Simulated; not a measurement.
# Single-point calculation of C$_{2}$HF$_{3}$

C$_{2}$HF$_{3}$, computed with RKS BHLYP-D4/def2-TZVPP.

The geometry comes from this level: PBE0-D4/def2-TZVP.

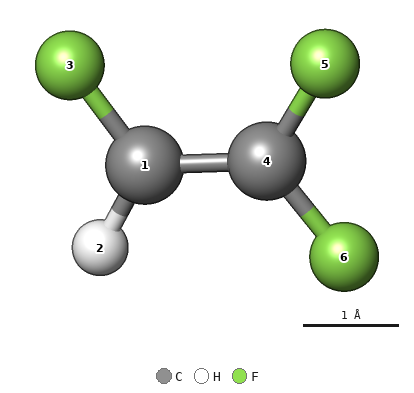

Figure 1. The structure (ball-and-stick view, seen at a tilt; atoms are numbered from 1 in the order of the input).

**Input file**
```yaml
crystal:
  periodic: [false, false, false]
  atoms:
    - {symbol: C, position_ang: [0.439607, -0.648450, -0.447043]}
    - {symbol: H, position_ang: [-0.189999, -0.921793, -1.280290]}
    - {symbol: F, position_ang: [0.913230, -1.651166, 0.291306]}
    - {symbol: C, position_ang: [0.737951, 0.604221, -0.155849]}
    - {symbol: F, position_ang: [1.494299, 0.986288, 0.840186]}
    - {symbol: F, position_ang: [0.295116, 1.623644, -0.853762]}
basis:
  gaussian: {orbitals: def2-TZVPP}
hamiltonian: {xc: {name: BHLYP}, dispersion: d4}
```

Launch command:
```bash
dft run in.yaml --threads 4 --pin off --events-out ev --progress --plain --max-ram 9574MiB
```

**What the program printed**
```
Functional definition: BHLYP
  name "BHLYP"
  cite "Becke, J. Chem. Phys. 98, 1372 (1993) doi:10.1063/1.464304"
  cite "Becke, Phys. Rev. A 38, 3098 (1988) doi:10.1103/PhysRevA.38.3098"
  cite "Lee, Yang & Parr, Phys. Rev. B 37, 785 (1988) doi:10.1103/PhysRevB.37.785"
  parameter a = 0.5
  exchange = (1 - a)*b88_x + a*exact_x
  correlation = lyp_c
1026 factors; their error is unknown
mean field evaluation 1: about -10237.6515 eV, gradient 3.4e1 eV
mean field evaluation 2: about -10238.0559 eV, gradient 3.1e1 eV
mean field evaluation 4: about -10239.4628 eV, gradient 1.3e0 eV
mean field evaluation 8: about -10239.4642 eV, gradient 2.3e-2 eV
mean field evaluation 16: about -10239.5548 eV, gradient 1.1e-4 eV
mean field -10239.55481686 eV, -376.2966989000 hartree, gradient 2.4e-5 eV, S^2 0.000000; 0 other end points of the search recorded, 0 dependent functions left out
reference -10239.55493659 eV, -376.2967033000 hartree; 20, 20 occupied and 149, 149 virtual orbitals, 1026 factors
Total energy: -10239.63925310 eV, -376.2998018745 hartree
```

**Key numbers**

| quantity | value |
| --- | --- |
| outcome | converged |
| total energy | −10239.6393 eV |
| mean-field energy | −10239.5549 eV |
| dispersion energy | −0.0843 eV |
| SCF solution under orbital rotations | stable |
| hardware | 4 threads of Arm Neoverse V1, 23 GiB of memory available, shared host |
| wall time | 3.3 s (CPU time 7.1 s) |
| peak memory | 0.44 GiB |
